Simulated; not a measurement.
# B2H2 (singlet): one geometry, many settings at scale of all distances = 1.106

What do other methods and options give for B2H2 (singlet) at this geometry, and how long do they take?

Computed with an electronic-structure code, Gaussian basis. Level: the settings change from run to run.

12 further runs of the same task are left out: 1 for a mislabelled method, 11 that didn't finish.

## (1) What is computed

The geometry derives from a PBE0/def2-TZVP stationary point (not a proven minimum). All distances are scaled together.

4 atoms, charge 0, spin multiplicity 1.

Atoms are counted from 1 here; the program's logs count them from 0.

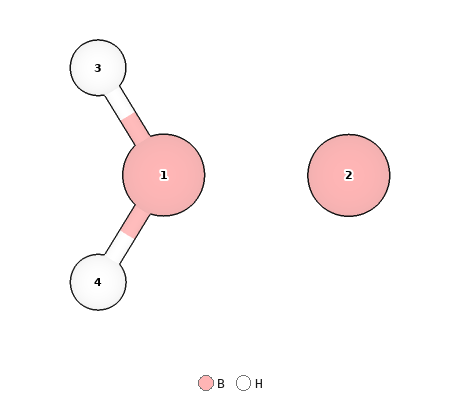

The structure; boron pink, hydrogen white; atoms are numbered from 1 in the order of the file.

## (2) CCSDT(Q)/B on RHF/6-31G

Contents of in.yaml:

```yaml
crystal:
  periodic: [false, false, false]
  atoms:
    - {symbol: B, position_ang: [0.000000, 0.000000, 0.832709]}
    - {symbol: B, position_ang: [0.000000, 0.000000, -1.116577]}
    - {symbol: H, position_ang: [0.000000, 1.132527, 1.522361]}
    - {symbol: H, position_ang: [0.000000, -1.132527, 1.522361]}
basis:
  gaussian: {orbitals: 6-31G}
magnetization: {spin_polarized: false}
hamiltonian: {pseudopotentials: {relativity: none}}
correlation: {method: ccsdt_q_b, electrons: valence}
scf: {lower_state_search: light}
```

Started as:

```sh
> dft run in.yaml --threads 1 --pin off --events-out ev --progress --plain --max-ram 2393MiB
```

The program printed, cut to the lines that bear on the results:

```text
Functional definition: HF
  name "HF"
  cite "Fock, Z. Phys. 61, 126 (1930) doi:10.1007/BF01340294"
  parent pbe
[...]
508 factors; integrals over basis functions are off by at most 9.1e-8 eV
[...]
mean field -1369.03247848 eV, -50.3110156208 hartree, gradient 3.6e-6 eV, S^2 0.000000; 3 other end points of the search recorded, 0 dependent functions left out; unrestricted orbitals would lower it
[...]
determinant -1369.03247848 eV, -50.3110156208 hartree, with singles and doubles -1372.42255305 eV, -50.4355985630 hartree
determinant -1365.64545518 eV, -50.1865448102 hartree, with singles and doubles -1369.79224874 eV, -50.3389366628 hartree
2 core orbitals not correlated: weight in the atoms' cores, before any rotation towards them, 1.000 or more for the frozen orbitals, at most 0.000 for the correlated occupied ones
reference -1369.03247848 eV, -50.3110156208 hartree; 4, 4 occupied and 16, 16 virtual orbitals, 508 factors
second order -2.36388328 eV of doubles, -0.00000000 eV of singles
cycle   1  -2.97702121 eV  change   -6.1e-1 eV  update   8.3e-2
[...]
cycle  18  -3.47849501 eV  change    9.2e-7 eV  update   9.2e-7
perturbative correction -0.00328411 eV, -0.0001206887 hartree
Total energy: -1372.51425760 eV, -50.4389686433 hartree
```

Run time: 0.72 s. Hardware: 1 thread of Intel Xeon Platinum 8488C, shared host.

From the report: correlation -3.4818 eV; T1 0.013; largest double amplitude 0.10.

## (3) BCCD on RHF/def2-mTZVP

in.yaml: that of step 2 with these lines changed.

```diff
@@ -8,6 +8,5 @@
 basis:
-  gaussian: {orbitals: 6-31G}
+  gaussian: {orbitals: def2-mTZVP}
 magnetization: {spin_polarized: false}
-hamiltonian: {pseudopotentials: {relativity: none}}
-correlation: {method: ccsdt_q_b, electrons: valence}
-scf: {lower_state_search: light}
+correlation: {method: bccd, electrons: all}
+accuracy: high
```

The command is unchanged.

The program printed, cut to the lines that bear on the results:

```text
Functional definition: HF
  name "HF"
  cite "Fock, Z. Phys. 61, 126 (1930) doi:10.1007/BF01340294"
  parent pbe
[...]
890 factors; integrals over basis functions are off by at most 3.5e-9 eV
[...]
mean field -1369.85601707 eV, -50.3412801057 hartree, gradient 2.7e-8 eV, S^2 0.000000; 3 other end points of the search recorded, 0 dependent functions left out; unrestricted orbitals would lower it
determinant -1369.85601707 eV, -50.3412801057 hartree, with singles and doubles -1375.11046165 eV, -50.5343773821 hartree
determinant -1366.40550402 eV, -50.2144760898 hartree, with singles and doubles -1372.31526731 eV, -50.4316558851 hartree
reference -1369.85601707 eV, -50.3412801057 hartree; 6, 6 occupied and 38, 38 virtual orbitals, 890 factors
second order -4.11872175 eV of doubles, -0.00000000 eV of singles
cycle   1  -5.20283331 eV  change   -2.9e-1 eV  update   2.6e-2
[...]
cycle  25  -5.22012176 eV  change   2.5e-10 eV  update  3.6e-10
Total energy: -1375.07613883 eV, -50.5331160420 hartree
```

Wall time 1.9 s (1 thread of Intel Xeon Platinum 8488C, shared host).

From the report: correlation -5.2201 eV; largest double amplitude 0.08.

## (4) BCCD(T) on RHF/def2-TZVP

in.yaml: that of step 3 with these lines changed.

```diff
@@ -8,5 +8,5 @@
 basis:
-  gaussian: {orbitals: def2-mTZVP}
+  gaussian: {orbitals: def2-TZVP}
 magnetization: {spin_polarized: false}
-correlation: {method: bccd, electrons: all}
-accuracy: high
+correlation: {method: bccd_t, electrons: outside_noble_gas}
+output: {forces: true}
```

Launched as before.

The program printed, cut to the lines that bear on the results:

```text
Functional definition: HF
  name "HF"
  cite "Fock, Z. Phys. 61, 126 (1930) doi:10.1007/BF01340294"
  parent pbe
[...]
495 factors; integrals over basis functions are off by at most 1.0e-3 eV
[...]
mean field -1370.01620755 eV, -50.3471669972 hartree, gradient 3.8e-6 eV, S^2 0.000000; 3 other end points of the search recorded, 0 dependent functions left out; unrestricted orbitals would lower it
determinant -1370.01620755 eV, -50.3471669972 hartree, with singles and doubles -1375.52012483 eV, -50.5494322265 hartree
determinant -1366.61557645 eV, -50.2221961094 hartree, with singles and doubles -1372.79485266 eV, -50.4492803213 hartree
2 core orbitals not correlated: weight in the atoms' cores, before any rotation towards them, 1.000 or more for the frozen orbitals, at most 0.000 for the correlated occupied ones
reference -1370.01620755 eV, -50.3471669972 hartree; 4, 4 occupied and 68, 68 virtual orbitals, 495 factors
second order -4.24935394 eV of doubles, -0.00000000 eV of singles
cycle   1  -5.36283397 eV  change   -2.6e-1 eV  update   2.6e-2
[...]
cycle  13  -5.37894526 eV  change   -5.2e-7 eV  update   8.2e-7
perturbative correction -0.17301625 eV, -0.0063582298 hartree
[...]
Total energy: -1375.56816906 eV, -50.5511978194 hartree
Atom 0 at     0.000000     0.000000     0.832709 Å, force     0.000000     0.000000     0.656881 eV/Å
Atom 1 at     0.000000     0.000000    -1.116577 Å, force    -0.000000     0.000000     1.610819 eV/Å
Atom 2 at     0.000000     1.132527     1.522361 Å, force     0.000000    -1.884880    -1.133850 eV/Å
Atom 3 at     0.000000    -1.132527     1.522361 Å, force    -0.000000     1.884880    -1.133850 eV/Å
Dipole moment:    -0.000000     0.000000     0.261738 e Å
```

Run time: 4.9 s. Hardware: 1 thread of Intel Xeon Platinum 8488C, shared host; peak memory 0.31 GiB.

From the report: correlation -5.5520 eV; largest double amplitude 0.08.

## (5) All runs side by side

| level | correlated | functions | energy (eV) | time |
| --- | --- | --- | --- | --- |
| CCSDT(Q)/B on RHF/6-31G | valence | 22 | -1372.5143 | 0.72 s |
| BCCD on RHF/def2-mTZVP | all | 44 | -1375.0761 | 1.9 s |
| BCCD(T) on RHF/def2-TZVP | outside noble gas | 74 | -1375.5682 | 4.9 s |

## (6) Summary of results

```
quantity                            value
    runs                                3
quickest  CCSDT(Q)/B on RHF/6-31G, 0.72 s
 slowest  BCCD(T) on RHF/def2-TZVP, 4.9 s
```

In words: Total energies in different bases, with other cores or another treatment of relativity can't be set against each other. BCCD(T) on RHF/def2-TZVP took 7 times as long as CCSDT(Q)/B on RHF/6-31G; the jobs differ in more than the method.
